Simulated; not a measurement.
# KF: one crystal, several gaps

Carobbiite (KF), cubic, space group Fm3̄m (No. 225), a = 5.344 Å. Every run used the same cell, in Quantum ESPRESSO.

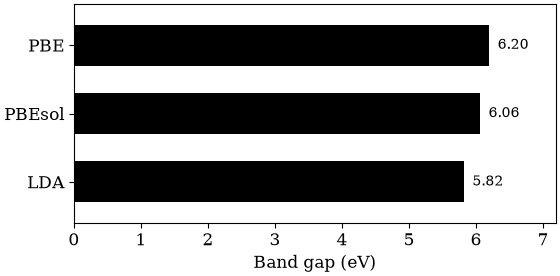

LDA gives the smallest gap, 5.82 eV, and PBE the largest, 6.20 eV. All place the band edges at Γ, so the gap is direct.

Unless a measurement is named, the values are calculated.

Wall times in the study that this comes from, which may hold more runs than are used here (KF, 2 atoms), on shared hosts:

| program | run | level | k-mesh | cutoff | dense mesh | hardware | runs | wall time |
| --- | --- | --- | --- | --- | --- | --- | --- | --- |
| Quantum ESPRESSO's pw.x | SCF | PBEsol | 6×6×6 to 8×8×8 | 45 Ry to 84 Ry | – | 8 MPI ranks of Intel Xeon Platinum 8259CL at 2.50GHz (Skylake/Cascade Lake) | 11 | 3 to 11 s each |
| Quantum ESPRESSO's pw.x | states at fixed density | PBEsol | 18×18×18 to 22×22×22 | 45 Ry to 84 Ry | 18×18×18 to 22×22×22 | 8 MPI ranks of Intel Xeon Platinum 8259CL at 2.50GHz (Skylake/Cascade Lake) | 4 | 7.8 to 35 s each |
| Quantum ESPRESSO's pw.x | bands at fixed density | PBEsol | – | 45 Ry to 84 Ry | – | 8 MPI ranks of Intel Xeon Platinum 8259CL at 2.50GHz (Skylake/Cascade Lake) | 12 | 2.2 to 31 s each |
| Quantum ESPRESSO's ph.x | phonons by linear response | PBEsol | 8×8×8 | 84 Ry | – | 8 MPI ranks of Intel Xeon Platinum 8259CL at 2.50GHz (Skylake/Cascade Lake) | 1 | 78 s |
| Quantum ESPRESSO's dynmat.x | zone-centre modes, IR and Raman | PBEsol | 8×8×8 | 84 Ry | – | 1 thread of Intel Xeon Platinum 8259CL at 2.50GHz (Skylake/Cascade Lake) | 2 | 0.6 s each |
| Quantum ESPRESSO's pw.x | SCF | PBEsol, spin-orbit | 8×8×8 | 84 Ry | – | 8 MPI ranks of Intel Xeon Platinum 8259CL at 2.50GHz (Skylake/Cascade Lake) | 1 | 17 s |
| Quantum ESPRESSO's pw.x | states at fixed density | PBEsol, spin-orbit | 16×16×16 | 84 Ry | 16×16×16 | 8 MPI ranks of Intel Xeon Platinum 8259CL at 2.50GHz (Skylake/Cascade Lake) | 1 | 62 s |
| Quantum ESPRESSO's pw.x | bands at fixed density | PBEsol, spin-orbit | – | 84 Ry | – | 8 MPI ranks of Intel Xeon Platinum 8259CL at 2.50GHz (Skylake/Cascade Lake) | 1 | 80 s |
| Quantum ESPRESSO's pw.x | cell relaxation | PBEsol | 8×8×8 | 84 Ry | – | 8 MPI ranks of Intel Xeon Platinum 8259CL at 2.50GHz (Skylake/Cascade Lake) | 1 | 26 s |

Each time is that of one step. Some steps read the files of earlier runs, which need not all be listed here.

[This study's Quantum ESPRESSO runs used version 7.5.]
